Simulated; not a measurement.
# hcp Co(0001) / hcp Ru(0001) interface: specific resistance

Wanted: 2AR for the hcp Co(0001) / hcp Ru(0001) interface, at several levels. Experiment: current-perpendicular-to-plane resistances of sputtered multilayers at 4.2 K give 2AR* = 1 fΩ m² and a spin-asymmetry γ = -0.2 (J. Bass, CPP magnetoresistance of magnetic multilayers: a critical review, arXiv:1511.07387 (2015), Table 13). Those interfaces are textured, rough and intermixed over some layers.

Program: an electronic-structure code. Level of theory: plane-wave DFT, PBE, PAW files, collinear spin; ballistic transport by layer matching (Landauer), zero bias, in the first sound run; inputs show where later runs differ. Results are calculated unless marked as measured.

### 1. The starting structure

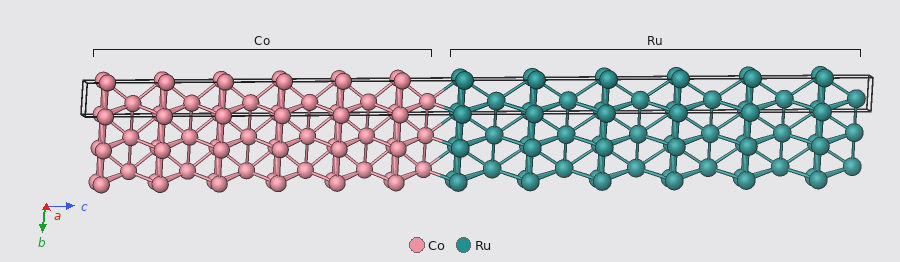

The starting structure, seen from the side, with the c axis across the page (cobalt pink, ruthenium teal). 1×3×1 cells are drawn. Some periodic images of atoms are drawn too.

The cell holds 24 atoms: 12 Co and 12 Ru. Its edges and angles: a = 2.606 Å, b = 2.606 Å, c = 50.390 Å, α = 90.0°, β = 90.0°, γ = 120.0°. It derives from Co and Ru. Regions: Co, 12 atoms (12 Co); Ru, 12 atoms (12 Ru). The structure's axis is c.

### 2. Transmission: PBE

Both metals share one in-plane lattice, the mean of the two, each at its own atomic volume. The two leads are named in the middle of each metal, so that only one of the cell's two interfaces is crossed. The mesh across the current, 54×54, is finer than the density's, because channels open and close sharply across the zone. Energies from -0.27 to 0.27 eV in steps of 0.036 eV cover the slope of the Fermi function at 300 K, so the program can form a conductance.

input.yaml reads:

```yaml
crystal:
  lattice:
    - [2.6056, 0.0, 0.0]
    - [-1.3028, 2.2565157921, 0.0]
    - [0.0, 0.0, 50.3903564422]
  atoms:
    - { symbol: Co, position: [0.0, 0.0, 0.019845067], spin: 2.0 }
    - { symbol: Co, position: [0.3333333333, 0.6666666667, 0.0573605206], spin: 2.0 }
    - { symbol: Co, position: [0.0, 0.0, 0.0948759741], spin: 2.0 }
    - { symbol: Co, position: [0.3333333333, 0.6666666667, 0.1323914277], spin: 2.0 }
    - { symbol: Co, position: [0.0, 0.0, 0.1699068813], spin: 2.0 }
    - { symbol: Co, position: [0.3333333333, 0.6666666667, 0.2074223348], spin: 2.0 }
    - { symbol: Co, position: [0.0, 0.0, 0.2449377884], spin: 2.0 }
    - { symbol: Co, position: [0.3333333333, 0.6666666667, 0.282453242], spin: 2.0 }
    - { symbol: Co, position: [0.0, 0.0, 0.3199686956], spin: 2.0 }
    - { symbol: Co, position: [0.3333333333, 0.6666666667, 0.3574841491], spin: 2.0 }
    - { symbol: Co, position: [0.0, 0.0, 0.3949996027], spin: 2.0 }
    - { symbol: Co, position: [0.3333333333, 0.6666666667, 0.4325150563], spin: 2.0 }
    - { symbol: Ru, position: [0.0, 0.0, 0.4741817229] }
    - { symbol: Ru, position: [0.3333333333, 0.6666666667, 0.5199996027] }
    - { symbol: Ru, position: [0.0, 0.0, 0.5658174825] }
    - { symbol: Ru, position: [0.3333333333, 0.6666666667, 0.6116353622] }
    - { symbol: Ru, position: [0.0, 0.0, 0.657453242] }
    - { symbol: Ru, position: [0.3333333333, 0.6666666667, 0.7032711217] }
    - { symbol: Ru, position: [0.0, 0.0, 0.7490890015] }
    - { symbol: Ru, position: [0.3333333333, 0.6666666667, 0.7949068813] }
    - { symbol: Ru, position: [0.0, 0.0, 0.840724761] }
    - { symbol: Ru, position: [0.3333333333, 0.6666666667, 0.8865426408] }
    - { symbol: Ru, position: [0.0, 0.0, 0.9323605206] }
    - { symbol: Ru, position: [0.3333333333, 0.6666666667, 0.9781784003] }
magnetization:
  spin_polarized: true
kpoints:
  mp_grid: { grid: [16, 16, 1] }
hamiltonian:
  xc: pbe
scf:
  occupations: { method: fermi_dirac, width: 0.1 }
output:
  transmission:
    leads: [[5, 7], [17, 19]]
    kmesh: [54, 54]
    e_range: [-0.27, 0.27]
    de: 0.036
  write_potential: true
  write_density: true
  volumetric_format: npy
  elf: true
```

The run is started by

```sh
$ dft run input.yaml --threads 4 --pin off --max-ram 15360MiB --backend cpu --events-out ev --progress --plain --runs-dir out
```

Numbers of over 12 decimals in the logs are rounded to 6 here.

Log:

```text
Engine: dft, aarch64-unknown-linux-gnu
Pseudopotentials: kind: paw
Pseudopotential: Co, paw, valence charge 17, recommended cutoff 420 eV (normal), Co.paw
Pseudopotential: Ru, paw, valence charge 16, recommended cutoff 420 eV (normal), Ru.paw
Functional definition: PBE
  parameter kappa = 0.804
  parameter beta = 0.066725
  exchange = pbe_x(kappa = kappa, mu = beta*pi^2/3)
  correlation = pbe_c(beta = beta)
Crystal: 24 atoms, lattice volume = 296.274 Å³
Basis set: ecut = 420 eV, 5935 PW (Γ)
Bands: 252, of which v1, the nominal top of the filled ones, is band 198 counted from 1 (197 counted from 0)
Symmetry: 12 space group operations
Space group: P-3m1 (ITA 164), of the structure as read, at distance tolerance 6.7e-5 Å
Magnetic group: BNS 164.85 (UNI 1315), of the structure as read, at distance tolerance 6.7e-5 Å
k-points: 30 of 256
Non-local potential: Co, projectors of the file, l = 0: 3, l = 1: 2, l = 2: 3, l = 3: 1
Non-local potential: Ru, projectors of the file, l = 0: 3, l = 1: 2, l = 2: 2, l = 3: 1
PAW form: soft (Blöchl's): semilocal exchange-correlation on the pseudo side does not see the compensation charge
PAW one-centre angular grid: Co, 590 points (default); XC on 64 Gauss nodes
PAW one-centre angular grid: Ru, 590 points (default); XC on 64 Gauss nodes
Initial density: superposition of atomic densities (chi_scale 0.1, normalization cell)
Starting moments: Σ|m| = 24 μB on 12 of 24 sites
Initial wavefunctions: pseudopotential atomic-orbital guess
Functional: x = pbe(κ = 0.804, μ = 0.219515), c = pbe(β = 0.066725)
SCF iter   1: F=—  HF=-132055.208097 eV  |F-HF|=—  |Δ(HF+E_count)|=         —  Δρ=6.39e-2 (↑6.39e-2 ↓6.10e-2)  dr2=7.15e2  dr2_m=9.54e-1  M=18.756 μB ∫|m|=19.855 μB  β_m=0.30  ethr=3.10e-3  ⟨swp⟩=4.7  Hψ=44753  notcnv=0  defer=653
Mixer restart at iter 1: flushing history
preconditioner: auto → Kerker (q_TF=auto, 2.863 Å⁻¹)  [metal: Δε(μ)=0.002 eV  Ē_g=6.748 eV  σ=0.100 eV  W_gap=0.00  n_scr=110 (ndim 8)  ℏωp=30.8 eV  f_vac=0.000  D(μ)=20.87/eV (n_scr^D=266)]
spin=Collinear: Kerker preconditioning applied to the charge; magnetization (m = ρ↑ − ρ↓) channel mixes plain (no charge-response kernel on spin).
SCF iter   2: F=—  HF=-132050.903280 eV  |F-HF|=—  |Δ(HF+E_count)|=    4.30e0  Δρ=4.14e-2 (↑3.77e-2 ↓4.14e-2)  dr2=6.86e2  dr2_m=4.32e-1  M=18.552 μB ∫|m|=19.880 μB  β_m=0.53  ethr=3.10e-3  ⟨swp⟩=2.2  Hψ=23714  notcnv=0  defer=951
SCF iter   3: F=—  HF=-132055.635209 eV  |F-HF|=—  |Δ(HF+E_count)|=    4.73e0  Δρ=1.47e-2 (↑1.36e-2 ↓1.47e-2)  dr2=4.48e1  dr2_m=3.25e-2  M=18.387 μB ∫|m|=20.274 μB  β_m=0.50  ethr=3.10e-3  ⟨swp⟩=2.3  Hψ=25134  notcnv=0  defer=951
SCF iter   4: F=—  HF=-132055.444160 eV  |F-HF|=—  |Δ(HF+E_count)|=   1.91e-1  Δρ=1.33e-2 (↑1.33e-2 ↓1.33e-2)  dr2=1.41e2  dr2_m=6.06e-3  M=18.165 μB ∫|m|=20.226 μB  β_m=0.43  ethr=3.10e-3  ⟨swp⟩=2.0  Hψ=18947  notcnv=0  defer=1011  recentre
SCF iter   5: F=—  HF=-132055.046205 eV  |F-HF|=—  |Δ(HF+E_count)|=   3.98e-1  Δρ=5.40e-3 (↑3.53e-3 ↓5.40e-3)  dr2=4.01e0  dr2_m=2.58e-2  M=18.435 μB ∫|m|=20.699 μB  β_m=0.56  ethr=3.10e-3  ⟨swp⟩=2.0  Hψ=16351  notcnv=0  defer=1011
SCF iter   6: F=—  HF=-132055.218445 eV  |F-HF|=—  |Δ(HF+E_count)|=   1.72e-1  Δρ=7.79e-3 (↑4.32e-3 ↓7.79e-3)  dr2=9.45e-1  dr2_m=5.20e-2  M=18.867 μB ∫|m|=21.083 μB  β_m=0.69  ethr=1.01e-3  ⟨swp⟩=2.0  Hψ=18558  notcnv=0  defer=1004
SCF iter   7: F=—  HF=-132055.344223 eV  |F-HF|=—  |Δ(HF+E_count)|=   1.26e-1  Δρ=6.67e-3 (↑6.67e-3 ↓5.42e-3)  dr2=1.46e0  dr2_m=5.12e-3  M=18.749 μB ∫|m|=20.993 μB  β_m=0.54  ethr=2.39e-4  ⟨swp⟩=2.0  Hψ=20998  notcnv=0  defer=1018
SCF iter   8: F=—  HF=-132055.282070 eV  |F-HF|=—  |Δ(HF+E_count)|=   6.22e-2  Δρ=1.87e-3 (↑1.87e-3 ↓1.38e-3)  dr2=3.85e-1  dr2_m=6.67e-4  M=18.828 μB ∫|m|=21.059 μB  β_m=0.67  ethr=2.39e-4  ⟨swp⟩=1.6  Hψ=17433  notcnv=0  defer=1010
SCF iter   9: F=—  HF=-132055.279917 eV  |F-HF|=—  |Δ(HF+E_count)|=   2.15e-3  Δρ=9.17e-4 (↑9.17e-4 ↓8.31e-4)  dr2=7.29e-2  dr2_m=8.50e-5  M=18.881 μB ∫|m|=21.124 μB  β_m=0.54  ethr=9.71e-5  ⟨swp⟩=1.0  Hψ=15196  notcnv=0  defer=1010
[...]
SCF iter  14: F=—  HF=-132055.279058 eV  |F-HF|=—  |Δ(HF+E_count)|=   1.12e-6  Δρ=4.11e-5 (↑2.04e-5 ↓4.11e-5)  dr2=3.65e-5  dr2_m=9.80e-7  M=18.895 μB ∫|m|=21.146 μB  β_m=0.60  ethr=1.19e-7  ⟨swp⟩=1.0  Hψ=15120  notcnv=0  defer=1007
SCF iter  15: F=—  HF=-132055.279058 eV  |F-HF|=—  |Δ(HF+E_count)|=   1.50e-7  Δρ=2.42e-5 (↑1.53e-5 ↓2.42e-5)  dr2=2.74e-5  dr2_m=1.09e-7  M=18.894 μB ∫|m|=21.146 μB  β_m=0.49  ethr=9.21e-9  ⟨swp⟩=1.5  Hψ=15707  notcnv=0  defer=1007
SCF iter  16: F=—  HF=-132055.279058 eV  |F-HF|=—  |Δ(HF+E_count)|=   3.30e-7  Δρ=6.89e-6 (↑5.37e-6 ↓6.89e-6)  dr2=8.14e-6  dr2_m=1.71e-8  M=18.894 μB ∫|m|=21.146 μB  β_m=0.53  ethr=6.91e-9  ⟨swp⟩=1.0  Hψ=15120  notcnv=0  defer=1007
SCF iter  17: F=—  HF=-132055.279058 eV  |F-HF|=—  |Δ(HF+E_count)|=   3.99e-8  Δρ=4.37e-6 (↑2.93e-6 ↓4.37e-6)  dr2=1.67e-6  dr2_m=6.78e-9  M=18.895 μB ∫|m|=21.147 μB  β_m=0.68  ethr=2.06e-9  ⟨swp⟩=1.0  Hψ=15120  notcnv=0  defer=1007
SCF iter  18: F=—  HF=-132055.279058 eV  |F-HF|=—  |Δ(HF+E_count)|=   3.32e-8  Δρ=5.06e-6 (↑3.95e-6 ↓5.06e-6)  dr2=2.20e-6  dr2_m=5.37e-9  M=18.895 μB ∫|m|=21.147 μB  β_m=0.53  ethr=4.21e-10  ⟨swp⟩=1.0  Hψ=15120  notcnv=0  defer=1007
SCF iter  19: F=—  HF=-132055.279058 eV  |F-HF|=—  |Δ(HF+E_count)|=   1.90e-8  Δρ=1.81e-6 (↑9.64e-7 ↓1.81e-6)  dr2=1.85e-7  dr2_m=1.23e-9  M=18.895 μB ∫|m|=21.147 μB  β_m=0.55  ethr=4.21e-10  ⟨swp⟩=1.0  Hψ=15120  notcnv=0  defer=1007
SCF iter  20: F=—  HF=-132055.279058 eV  |F-HF|=—  |Δ(HF+E_count)|=  5.53e-10  Δρ=1.45e-6 (↑7.67e-7 ↓1.45e-6)  dr2=2.50e-7  dr2_m=1.12e-9  M=18.894 μB ∫|m|=21.147 μB  β_m=0.50  ethr=4.66e-11  ⟨swp⟩=1.0  Hψ=15120  notcnv=0  defer=1007
SCF iter  21: F=—  HF=-132055.279058 eV  |F-HF|=—  |Δ(HF+E_count)|=   1.89e-9  Δρ=1.58e-6 (↑4.95e-7 ↓1.58e-6)  dr2=1.99e-7  dr2_m=1.08e-9  M=18.894 μB ∫|m|=21.147 μB  β_m=0.49  ethr=4.66e-11  ⟨swp⟩=1.0  Hψ=15120  notcnv=0  defer=1007
SCF iter  22: F=—  HF=-132055.279058 eV  |F-HF|=—  |Δ(HF+E_count)|=  3.78e-10  Δρ=1.65e-6 (↑6.81e-7 ↓1.65e-6)  dr2=4.88e-7  dr2_m=8.02e-10  M=18.895 μB ∫|m|=21.147 μB  β_m=0.63  ethr=4.66e-11  ⟨swp⟩=1.0  Hψ=15120  notcnv=0  defer=1007
SCF iter  23: F=-132055.279058 eV  HF=-132055.279058 eV  |F-HF|=7.34e-8  |Δ(HF+E_count)|=  1.46e-10  Δρ=1.42e-6 (↑6.60e-7 ↓1.42e-6)  dr2=7.44e-8  dr2_m=5.37e-10  M=18.894 μB ∫|m|=21.147 μB  ethr=2.53e-11  ⟨swp⟩=8.0  Hψ=46692  notcnv=0
SCF 1 converged in 23 iterations: F = -132055.279058 eV  dr2 = 7.44e-8
  greatest PAW one-centre occupation: 1.001 electrons in one spin orbital (limit 2), on the Co atom at site 6 (counted from 0), in its partial waves of l = 1
transmission: 2659 of 26558 steps passed
transmission: 5312 of 26558 steps passed
[...]
transmission: 26558 of 26558 steps passed
SCF converged after 23 iterations
Magnetization: 18.8945 μB (207.4472 up, 188.5528 down)
Absolute magnetization: 21.1582 μB (∫|ρ↑−ρ↓|, with the PAW one-centre terms)
Spin contamination: 1.1088 ħ² per cell (⟨S²⟩ above its minimum at these occupations)
Per-site moments (μB) at R_I (Å): [(1.487796, 0.996572), (1.689975, 0.996572), (1.688720, 0.996572), (1.691856, 0.996572), (1.690533, 0.996572), (1.691022, 0.996572), (1.691022, 0.996572), (1.690533, 0.996572), (1.691856, 0.996572), (1.688720, 0.996572), (1.689975, 0.996572), (1.487796, 0.996572), (-0.00704511, 1.065445), (-0.029319, 1.074810), (0.00300686, 1.074810), (-0.00682234, 1.074810), (0.00429835, 1.074810), (0.00182354, 1.074810), (0.00182354, 1.074810), (0.00429835, 1.074810), (-0.00682234, 1.074810), (0.00300686, 1.074810), (-0.029319, 1.074810), (-0.00704511, 1.065445)]
Free energy (F): -132055.279058 eV
Harris-Foulkes:  -132055.279058 eV  (|F-HF|=7.34e-8)
Internal energy: -132054.462097 eV  (E = F + TS)
E sigma→0 (E₀):  -132054.870577 eV
Entropy (-TS):   -0.816961 eV (-34.040 meV/atom)
Fermi energy:    21.124566 eV
--- Per-component energies (eV) ---
  E_band       = -3520.992360
  E_kinetic    = 11618.188109
  E_local      = -135033.075694  (includes V_loc(G=0)·N_el)
  E_nonlocal   = 9574.161813
  E_hartree    = 62090.219932
  E_xc         = -4194.562447
  E_vxc        = -5332.867017  (∫ρ·V_xc dr)
  E_paw        = -59714.182595  (= ΣΔE_a)
  E_vpaw       = -8527.914232  (= ΣTr[D̂ρ^β])
  E_aug_tail   = -0.001213  (compensation charges beyond the density's cutoff)
  E_ewald      = -16395.210003
  E_smearing   = -0.816961  (= −TS)
  E_closure    = -0.000000  (closes the sum)
  Σ components = -132055.279058   (vs F -132055.279058, Δ=0.00e0)
--- Band table (eV; the first three rows and the last of 60) ---
  k-point 0 ↑: bands = [... 194 lower, 19.7622, 19.8120, 19.8598, 19.9536, 19.9536, 20.1150, 20.1150, 20.2392, ... 50 higher]
  k-point 1 ↑: bands = [... 194 lower, 19.6082, 19.7523, 19.7840, 19.9132, 19.9403, 19.9452, 20.0072, 20.0626, ... 50 higher]
  k-point 2 ↑: bands = [... 194 lower, 19.5066, 19.5532, 19.5693, 19.5746, 19.5856, 19.6951, 19.7400, 19.8846, ... 50 higher]
  k-point 29 ↓: bands = [... 194 lower, 21.9887, 22.0341, 22.0717, 22.1065, 22.1135, 22.1239, 22.1340, 22.1565, ... 50 higher]
--- Transmission ---
  basis      : 55 plane waves across, 49 finite elements along
  points     : 271, standing for a mesh of 54 x 54
  filling    : by the input's occupations and mesh, since the crystals that have channels conduct as metals do. If one of these is a semiconductor, that mesh has misplaced its level
  energies   : 16 from -0.270000 to 0.270000 eV about the Fermi level, 0.036000 eV apart; the leads are filled to 0.000000 eV, and channels, transmission and decay are at 0.018000 eV
  crystal 0  : Co2, at the sites [5, 7], period 3.7808 Å, over 22.69 Å; its Hamiltonian steps by up to 5.3 meV
    offset         : up to 0.0000 Å between an atom of the period and one for which it stands
    filled         : 22.7 meV over the level at which it is neutral
    channels       : 6.423182e-1 up, 1.299726e0 down
    conductance    : 1.2802e15 S/m² at 300 K; may be off by some 0.0 % by where its bands' edges are placed, 1.0 % from the k-mesh, 0.6 % from the distance to neutral
    slowest decay  : 0.0291 /Å at (0.2778, 0.1852)
  crystal 1  : Ru2, at the sites [17, 19], period 4.6176 Å, over 27.71 Å; its Hamiltonian steps by up to 2.6 meV
    offset         : up to 0.0000 Å between an atom of the period and one for which it stands
    filled         : 0.3 meV under the level at which it is neutral
    channels       : 1.315501e0 up, 1.315501e0 down
    conductance    : 1.7074e15 S/m² at 300 K; may be off by some 0.0 % by where its bands' edges are placed, 2.2 % from the k-mesh, 0.0 % from the distance to neutral
    slowest decay  : 0.0085 /Å at (0.3148, 0.1296)
  junction   : crystal 0 to crystal 1, 12.09 to 32.67 Å
    transmission   : 3.275573e-1 up, 8.328100e-1 down
    conductance    : 7.5256e14 S/m² at 300 K (7.3806e14 on every other point, 7.5493e14 on every other energy)
    error estimate : 0.3 % from the energy spacing and 0.3 % from band edges of the leads and from resonances (wavevectors taken as independent; lower de), 2.3 % from the k-mesh, 9.7 % from the steps of its leads' Hamiltonians or their offsets (lay more layers), 0.2 % from the distance to neutral
    resistance     : 5.5254e-4 Ω µm² beyond half of each lead's own
```

Elapsed: 15 min, on 4 threads of Arm Neoverse V1, shared host; peak memory 3.8 GiB.

Numbers from this step:

```yaml
free_energy: -132055.2791 eV
energy_at_zero_smearing: -132054.8706 eV
fermi_energy: 21.12 eV
magnetization: 18.89 μB
absolute_magnetization: 21.16 μB
cell_area: 5.880 Å²
step_of_the_lead_s_potential: 5.3 meV
ballistic_conductance_of_the_lead: 1.28e15 S/m²
estimated_errors_of_the_lead_s_conductance: 0, 1, 0.6 % (band edges, k-mesh, distance from neutral)
lead_conductance_per_cell: 0.9715 G₀
step_of_the_upper_lead_s_potential: 2.6 meV
ballistic_conductance_of_the_upper_lead: 1.71e15 S/m²
conductance_of_the_junction: 7.53e14 S/m²
junction_conductance_per_cell: 0.5711 G₀
estimated_errors_of_the_junction_s_conductance: 0.3, 0.3, 2.3, 9.7, 0.2 % (energy step, band edges, k-mesh, leads' steps, distance from neutral)
area_resistance_that_the_stack_adds_contact_term_taken_off_spin_by_spin: 0.5525 fΩ m²
```

Per spin. Transmission, zone mean against energy, zero at the Fermi level:

```
energy (eV)   T up  T down
     -0.270  0.317   0.636
     -0.234  0.310   0.710
     -0.198  0.304   0.756
     -0.162  0.297   0.792
     -0.126  0.306   0.806
     -0.090  0.311   0.806
     -0.054  0.306   0.827
     -0.018  0.316   0.825
      0.018  0.328   0.833
      0.054  0.320   0.793
      0.090  0.318   0.791
      0.126  0.326   0.817
      0.162  0.375   0.835
      0.198  0.426   0.905
      0.234  0.459   0.914
      0.270  0.484   0.955
```

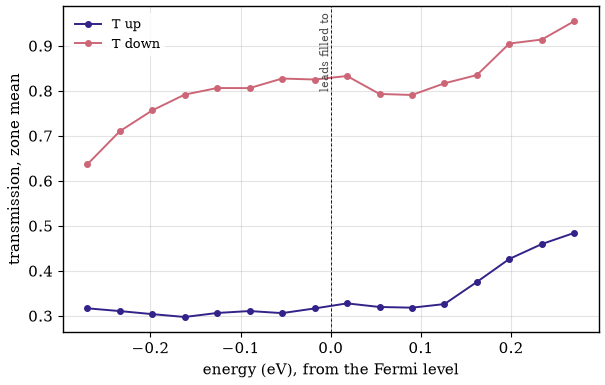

Transmission, zone mean, plotted against energy.

Per spin. The open channels, zone mean by energy, zero at the Fermi level:

```
energy (eV)  lead up  upper lead up  lead down  upper lead down
     -0.270    0.585           1.53       1.14             1.53
     -0.234    0.585           1.46       1.33             1.46
     -0.198    0.581           1.42       1.40             1.43
     -0.162    0.597           1.38       1.44             1.38
     -0.126    0.618           1.36       1.39             1.37
     -0.090    0.630           1.31       1.34             1.30
     -0.054    0.638           1.29       1.36             1.30
     -0.018    0.634           1.30       1.31             1.30
      0.018    0.642           1.32       1.30             1.32
      0.054    0.651           1.24       1.25             1.24
      0.090    0.653           1.21       1.26             1.21
      0.126    0.661           1.29       1.28             1.29
      0.162    0.681           1.45       1.24             1.44
      0.198    0.690           1.58       1.27             1.57
      0.234    0.681           1.64       1.25             1.64
      0.270    0.704           1.65       1.25             1.65
```

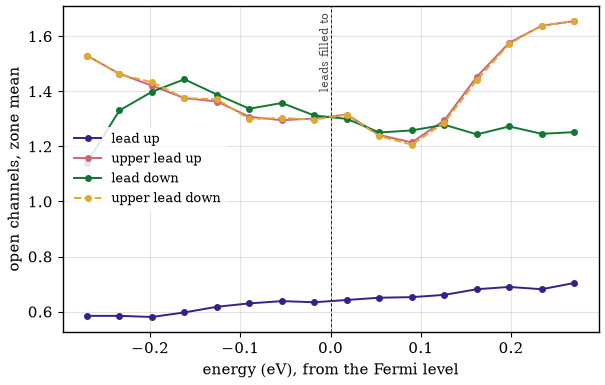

Open channels, zone mean against energy.

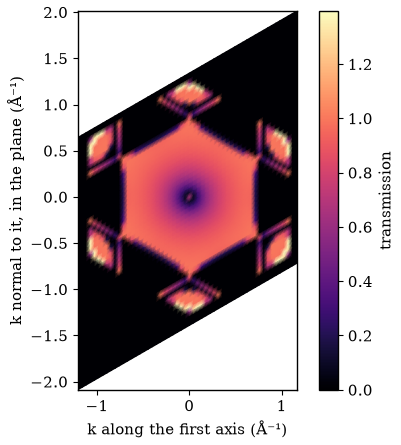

Transmission over k1 and k2. At -0.0180 eV from the Fermi level (the log's summary may quote the solved energy on the other side of it), spin up.

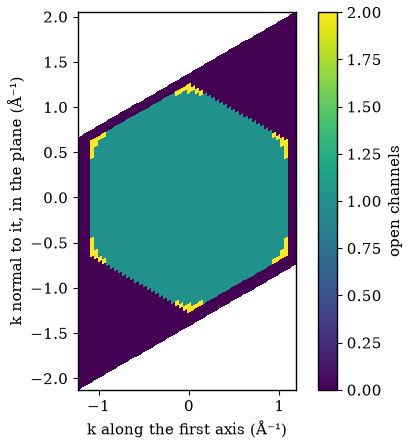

Open channels over k1 and k2. At -0.0180 eV from the Fermi level (the log's summary may quote the solved energy on the other side of it), spin up.

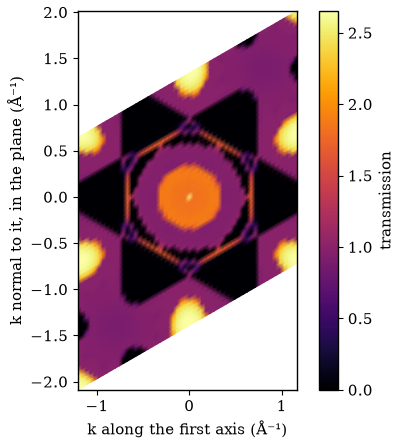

Transmission over k1 and k2. At -0.0180 eV from the Fermi level (the log's summary may quote the solved energy on the other side of it), spin down.

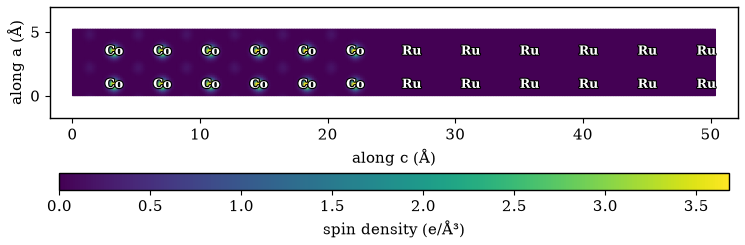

Spin density in the ca plane at fractional y = 0.667, with atoms of Co and Ru within 0.2 Å of it.

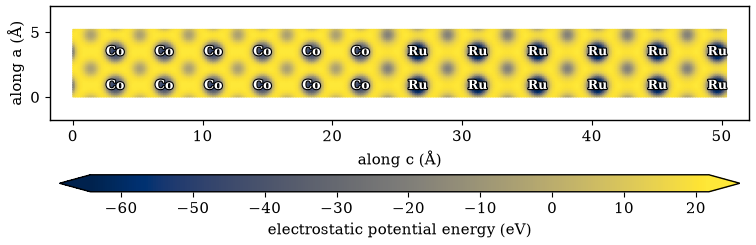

Electrostatic potential energy in the ca plane at fractional y = 0.667, with atoms of Co and Ru within 0.2 Å of it. With pseudopotentials it is smooth inside the atoms' cores, unlike the true potential.

(Continued in part 2 of 3.)

[Logs are printed without paths, hosts, clocks, repeated set-up lines and the standing remarks that a program may print on its own settings, such as how far it seeks lower states.]

[Hosts, paths, dates, database ids (printed as entryN), source tags and the programs' standing remarks are cut or masked in the printed files.]
